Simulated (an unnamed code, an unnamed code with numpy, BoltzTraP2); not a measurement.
# MnBr2: gap and masses at several levels of theory

Aim: how much do the gap and the masses of MnBr2 depend on the level of theory, and what does each level cost?

Main program and level: unnamed code; DFT PBEsol, scalar-relativistic, plane waves, PAW, in the first sound run; inputs show where later runs differ.

The database entry behind the starting cell has ideal inner coordinates that were not refined, so it need not match the best structure at ambient conditions.

### 1. Set-up

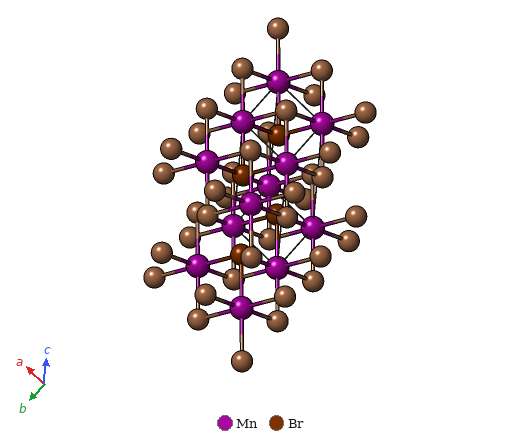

The starting structure, seen from a free direction (manganese purple, bromine brown). 1×2×1 cells are drawn. Some periodic images of atoms are drawn too.

Structure file:

```cif
data_structure
_symmetry_space_group_name_H-M 'P-3m1'
_symmetry_Int_Tables_number 164
_cell_length_a 3.8200
_cell_length_b 3.8200
_cell_length_c 6.1900
_cell_angle_alpha 90.000
_cell_angle_beta 90.000
_cell_angle_gamma 120.000
_cell_volume 78.23
loop_
_atom_site_label
_atom_site_type_symbol
_atom_site_symmetry_multiplicity
_atom_site_Wyckoff_symbol
_atom_site_fract_x
_atom_site_fract_y
_atom_site_fract_z
_atom_site_occupancy
Mn1 Mn 1 a 0.00000 0.00000 0.00000 1
Br1 Br 2 d 0.33333 0.66667 0.25000 1
```

### 2. The cell as tabulated

The cell keeps its given size, so that the results do not carry the functional's error in volume. The ions relax in it.

The input, input.yaml:

```yaml
crystal:
  lattice:
    - [3.82, 0.0, 0.0]
    - [-1.91, 3.308217, 0.0]
    - [0.0, 0.0, 6.19]
  atoms:
    - { symbol: Mn, position: [0.0, 0.0, 0.0], spin: 4.86 }
    - { symbol: Br, position: [0.333333, 0.666667, 0.25], spin: 0.12 }
    - { symbol: Br, position: [0.666667, 0.333333, 0.75], spin: 0.12 }
kpoints:
  mp_grid: { grid: [9, 9, 6] }
hamiltonian:
  xc: pbesol
scf:
  occupations: { method: gaussian, width: 0.02 }
output:
  forces: true
  stress: true
  eigenvalues: true
  populations: true
  write_density: true
  write_potential: true
  elf: true
  volumetric_format: npy
magnetization:
  spin_polarized: true
relax:
  adjacent_minimum: "off"
  f_tol: 0.001
  max_steps: 60
```

Run with:

```sh
$ dft run input.yaml --threads 2 --pin off --max-ram 5120MiB --backend cpu --events-out ev --progress --plain --runs-dir out
```

Numbers of over 12 decimals in the logs are rounded to 6 here.

The program printed:

```text
[...]
atoms:
    - { symbol: Mn, position: [0, 0, 0] }
    - { symbol: Br, position: [0.333333, 0.666667, 0.239637] }
    - { symbol: Br, position: [0.666667, 0.333333, 0.760363] }
--- Löwdin populations: 3 sites ---
  site symbol       q [e]    m [muB]
     0     Mn     13.9847     4.6084
     1     Br      7.4236     0.1779
     2     Br      7.4236     0.1779
  spilling = 0.005800 (of n_electrons = 29.000000)
[key lines of the parts left out:]
SCF converged after 6 iterations
Magnetization: 5.0000 μB (17.0000 up, 12.0000 down)
Free energy (F): -9343.776817 eV
Fermi energy:    5.924215 eV
P = ⅓ Tr σ = 0.0927 GPa (0.927 kbar)
```

The job ended after 8.4 s (2 threads of AMD EPYC 9R45, shared host; peak memory 0.55 GiB; 16 s of CPU time).

Relaxation path:

| step | energy less that of the first step (eV) | largest force component (eV/Å) |
| --- | --- | --- |
| 1 | 0.0000 | 0.3994 |
| 2 | 0.0068 | 0.4730 |
| 3 | -0.0259 | 0.0087 |
| 4 | -0.0259 | 0.0000 |

Relaxation step 2 was tried and not accepted.

The run keeps the 12 symmetry operations that it works with, so distortions that break them were not tested.

The atoms that moved most (Å):

| atom | dx | dy | dz | length |
| --- | --- | --- | --- | --- |
| Br2 | 0.000 | 0.000 | -0.064 | 0.064 |
| Br3 | 0.000 | 0.000 | 0.064 | 0.064 |

The relaxed structure:

```xyz
3
Lattice="3.8200 0.0000 0.0000 -1.9100 3.3082 0.0000 0.0000 0.0000 6.1900" Properties=species:S:1:pos:R:3 pbc="T T T"
Mn    0.0000    0.0000    0.0000
Br    0.0000    2.2055    1.4834
Br    1.9100    1.1027    4.7066
```

Numbers from this step:

```yaml
free_energy: -9343.7768 eV
magnetization: 5.000 μB
absolute_magnetization: 5.000 μB
site_moments: 4.382, 0.1139, 0.1139 μB
pressure: 0.09268 GPa
energy_per_atom: -3114.5923 eV
volume_per_atom: 26.08 Å³
gap_by_spin: 2.701, 2.602 eV
vbm_k: 0, 0, -0.5
cbm_k: 0, 0.4444, 0
gap_on_the_ground_state_mesh: 1.289 eV
direct_gap_on_the_ground_state_mesh: 1.379 eV
```

First to last step the energy falls by 0.026 eV; the largest move, 0.06 Å, is that of Br2 and 1 other atom alike.

### 3. Curvature at the band edges

Central differences along 13 directions give the curvature at each extremum. Two step lengths are used, which the caption names.

The input, input.yaml:

```yaml
crystal:
  lattice:
    - [3.8199999755, 0.0, 0.0]
    - [-1.9099999877, 3.3082170212, 0.0]
    - [0.0, 0.0, 6.19]
  atoms:
    - { symbol: Mn, position: [0.0, 0.0, 0.0], spin: 4.82 }
    - { symbol: Br, position: [0.3333333333, 0.6666666667, 0.2396372578], spin: 0.13 }
    - { symbol: Br, position: [0.6666666667, 0.3333333333, 0.7603627422], spin: 0.13 }
kpoints:
  mp_grid: { grid: [9, 9, 6] }
hamiltonian:
  xc: pbesol
scf:
  occupations: { method: gaussian, width: 0.01 }
  n_extra_bands: 9
output:
  eigenvalues: true
  populations: true
  eigenstates:
    kpoints:
      - [0.0, -0.5, 0.0]
      - [0.004863775, -0.502431888, 0.0]
      - [0.0, -0.495787847, 0.0]
      - [0.0, -0.5, 0.007881353]
      - [0.003439208, -0.498741162, 0.0]
      - [0.003439208, -0.504698046, 0.0]
      - [0.003439208, -0.501719604, 0.005572958]
      - [0.003439208, -0.501719604, -0.005572958]
      [... 204 more points cut here ...]
magnetization:
  spin_polarized: true
checkpoint:
  read: start.run
  write: ck
  compress: false
  write_wavefunctions: false
  write_every: 100000
```

The program printed:

```text
[...]
k-point 2 ↑: bands = [... 11 lower, 2.8819, 3.3613, 3.5302, 3.5302, 5.2544, 5.2544, 8.9996, 9.6677, ... 5 higher]
  k-point 61 ↓: bands = [... 11 lower, 2.9473, 7.1652, 7.3245, 7.3245, 8.1274, 8.1274, 11.7190, 11.9489, ... 5 higher]
--- Löwdin populations: 3 sites ---
  site symbol       q [e]    m [muB]
     0     Mn     13.9847     4.6084
     1     Br      7.4236     0.1779
     2     Br      7.4236     0.1779
  spilling = 0.005800 (of n_electrons = 29.000000)
[key lines of the parts left out:]
SCF converged after 2 iterations
Magnetization: 5.0000 μB (17.0000 up, 12.0000 down)
Free energy (F): -9343.776852 eV
Fermi energy:    5.924362 eV
```

Run time: 4.7 s. Hardware: 2 threads; peak memory 0.61 GiB; 9.2 s of CPU time.

Numbers from this step:

* free energy: -9343.7769 eV
* gap: 1.277 eV
* least direct gap at the extrema: 1.362 eV

Principal masses from central differences at 0.008 and 0.03 1/Å; none where several bands meet, where no mass tensor could be fitted or where the gap at the point is too small for a parabola. Band extrema:

| band | point | k1 | k2 | k3 | valleys in the zone | degeneracy | E - E_VBM (eV) | direct gap there (eV) | m1 (m_e) | m2 (m_e) | m3 (m_e) | DOS mass of one valley (m_e) | conductivity mass (m_e) | non-parabolicity (1/eV) |
| --- | --- | --- | --- | --- | --- | --- | --- | --- | --- | --- | --- | --- | --- | --- |
| conduction | M | 0 | -0.5 | 0 | 3 | 1 | 1.277 | 1.362 | 0.569 | 3.53 | 23 | 3.59 | 1.44 | - |
| conduction | A | 0 | 0 | -0.5 | 1 | 2 | 1.618 | 1.618 | - | - | - | - | - | - |
| valence | A | 0 | 0 | -0.5 | 1 | 2 | 0 | 1.618 | - | - | - | - | - | - |
| valence | M | 0 | -0.5 | 0 | 3 | 1 | -0.0849 | 1.362 | 0.435 | 1.91 | 9.85 | 2.02 | 1.03 | - |

The refined gap is 1.277 eV, 12 meV under the value on the ground-state mesh, which misses an extremum.

### 4. Self-consistent run, r2SCAN

The same cell under r2SCAN, with the cutoff that its files recommend.

This step: DFT r2SCAN, scalar-relativistic, plane waves, PAW (unnamed code).

input.yaml, the sections that differ from step 3:

```yaml
hamiltonian:
  xc: r2scan
scf:
  occupations: { method: gaussian, width: 0.01 }
output:
  forces: true
  stress: true
  eigenvalues: true
  populations: true
# crystal, kpoints, magnetization: as in step 3
# checkpoint: removed
```

The program printed:

```text
[...]
Crystal: 3 atoms, lattice volume = 78.225 Å³
Basis set: ecut = 500 eV, 1985 PW (Γ), exchange–correlation on 120×120×192 points (64 copies of the dense FFT grid, shifted against one another)
Bands: 22, of which v1, the nominal top of the filled ones, is band 15 counted from 1 (14 counted from 0)
Symmetry: 12 space group operations
[...]
k-point 61 ↓: bands = [... 11 lower, 2.7179, 8.0079, 8.1585, 8.1585, 8.9069, 8.9069, 12.4401, 12.5666, ... 3 higher]
--- Löwdin populations: 3 sites ---
  site symbol       q [e]    m [muB]
     0     Mn     13.8821     4.6875
     1     Br      7.4835     0.1452
     2     Br      7.4835     0.1452
  spilling = 0.005203 (of n_electrons = 29.000000)
[key lines of the parts left out:]
SCF converged after 14 iterations
Magnetization: 5.0000 μB (17.0000 up, 12.0000 down)
Free energy (F): -9493.399030 eV
Fermi energy:    6.061226 eV
P = ⅓ Tr σ = 2.1991 GPa (21.991 kbar)
```

The job ended after 6.7 s (2 threads; peak memory 0.75 GiB).

Numbers from this step:

```yaml
free_energy: -9493.3990 eV
absolute_magnetization: 5.001 μB
site_moments: 4.488, 0.09553, 0.09553 μB
pressure: 2.199 GPa
energy_per_atom: -3164.4663 eV
gap_by_spin: 3.669, 3.589 eV
gap_on_the_ground_state_mesh: 2.460 eV
direct_gap_on_the_ground_state_mesh: 2.558 eV
```

At this level the gap is 2.46 eV on the k-mesh of the self-consistent run, which can miss the band edges. The cell carries a net spin moment of 5.00 μB and an absolute one of 5.00 μB.

### 5. Curvature at the band edges, r2SCAN

The input, input.yaml:

```yaml
crystal:
  lattice:
    - [3.8199999755, 0.0, 0.0]
    - [-1.9099999877, 3.3082170212, 0.0]
    - [0.0, 0.0, 6.19]
  atoms:
    - { symbol: Mn, position: [0.0, 0.0, 0.0], spin: 4.94 }
    - { symbol: Br, position: [0.3333333333, 0.6666666667, 0.2396372578] }
    - { symbol: Br, position: [0.6666666667, 0.3333333333, 0.7603627422] }
kpoints:
  mp_grid: { grid: [9, 9, 6] }
hamiltonian:
  xc: r2scan
scf:
  occupations: { method: gaussian, width: 0.01 }
  n_extra_bands: 9
output:
  eigenvalues: true
  populations: true
  eigenstates:
    kpoints:
      - [0.0, -0.5, 0.0]
      - [0.004863775, -0.502431888, 0.0]
      - [0.0, -0.495787847, 0.0]
      - [0.0, -0.5, 0.007881353]
      - [0.003439208, -0.498741162, 0.0]
      - [0.003439208, -0.504698046, 0.0]
      - [0.003439208, -0.501719604, 0.005572958]
      - [0.003439208, -0.501719604, -0.005572958]
      [... 151 more points cut here ...]
magnetization:
  spin_polarized: true
checkpoint:
  read: start.run
  write: ck
  compress: false
  write_wavefunctions: false
  write_every: 100000
```

The program printed:

```text
[...]
k-point 2 ↑: bands = [... 11 lower, 2.4017, 2.8792, 3.2603, 3.2603, 4.8059, 4.8059, 9.4594, 10.1986, ... 5 higher]
  k-point 61 ↓: bands = [... 11 lower, 2.7179, 8.0079, 8.1584, 8.1584, 8.9069, 8.9069, 12.4402, 12.5666, ... 5 higher]
--- Löwdin populations: 3 sites ---
  site symbol       q [e]    m [muB]
     0     Mn     13.8821     4.6875
     1     Br      7.4835     0.1452
     2     Br      7.4835     0.1452
  spilling = 0.005203 (of n_electrons = 29.000000)
[key lines of the parts left out:]
SCF converged after 2 iterations
Magnetization: 5.0000 μB (17.0000 up, 12.0000 down)
Free energy (F): -9493.399030 eV
Fermi energy:    6.061206 eV
```

The job ended after 7.3 s (2 threads; peak memory 0.76 GiB).

Numbers from this step:

```yaml
site_moments: 4.488, 0.09552, 0.09552 μB
gap: 2.445 eV
least_direct_gap_at_the_extrema: 2.538 eV
```

Principal masses from central differences at 0.008 and 0.03 1/Å; none where several bands meet, where no mass tensor could be fitted or where the gap at the point is too small for a parabola. Band extrema:

| band | point | k1 | k2 | k3 | valleys in the zone | degeneracy | E - E_VBM (eV) | direct gap there (eV) | m1 (m_e) | m2 (m_e) | m3 (m_e) | DOS mass of one valley (m_e) | conductivity mass (m_e) | non-parabolicity (1/eV) |
| --- | --- | --- | --- | --- | --- | --- | --- | --- | --- | --- | --- | --- | --- | --- |
| conduction | M | 0 | -0.5 | 0 | 3 | 1 | 2.445 | 2.538 | 0.549 | 2.84 | 12.4 | 2.68 | 1.33 | - |
| valence | A | 0 | 0 | -0.5 | 1 | 2 | 0 | 2.868 | - | - | - | - | - | - |
| valence | M | 0 | -0.5 | 0 | 3 | 1 | -0.0931 | 2.538 | 0.435 | 1.89 | 12.7 | 2.18 | 1.03 | - |

The gap goes from 1.28 eV at the first level to 2.45 eV.

### 6. The levels side by side

This step: a comparison of the levels above (unnamed code with numpy post-processing).

Conductivity masses. Electrons: thermal values at 300 K, over all valleys and branches. Holes: thermal values at 300 K, over all valleys and branches. CPU times add up the ground-state, band and mass runs of each level on shared hosts; where the first level's ground state is a relaxation, they do not compare like with like.

| level | gap (eV) | VBM | CBM | electron conductivity mass (mₑ) | hole conductivity mass (mₑ) | CPU (s) |
| --- | --- | --- | --- | --- | --- | --- |
| PBEsol, PAW | 1.277 | A | M | 1.73 | 1.41 | 39 |
| r2SCAN, PAW | 2.445 | A | M | 1.56 | 1.43 | 50 |

### 7. Outcome

```yaml
pbesol_paw: gap 1.28 eV, A to M, electron conductivity mass 1.73 mₑ
r2scan_paw: gap 2.45 eV, A to M, electron conductivity mass 1.56 mₑ
```

**Reading.** The electron mass moves less than the gap (1.6 to 1.7 mₑ), so the choice among these levels matters little for it. At the common cell the levels leave pressures from 0.1 to 2.2 GPa; each relaxed on its own would give another gap. Every level here is semilocal, and such functionals tend to give gaps that are too small, so their spread is no measure of the error. All levels share one cell, so the differences come from the level of theory, with the cutoffs and files that go with it.

[Launcher and loader lines and one remark on files are left out of these logs.]

[Logs are printed without paths, hosts, clocks, repeated set-up lines and the standing remarks that a program may print on its own settings, such as how far it seeks lower states.]

[Hosts, paths, dates, database ids (printed as entryN), source tags and the programs' standing remarks are cut or masked in the printed files.]
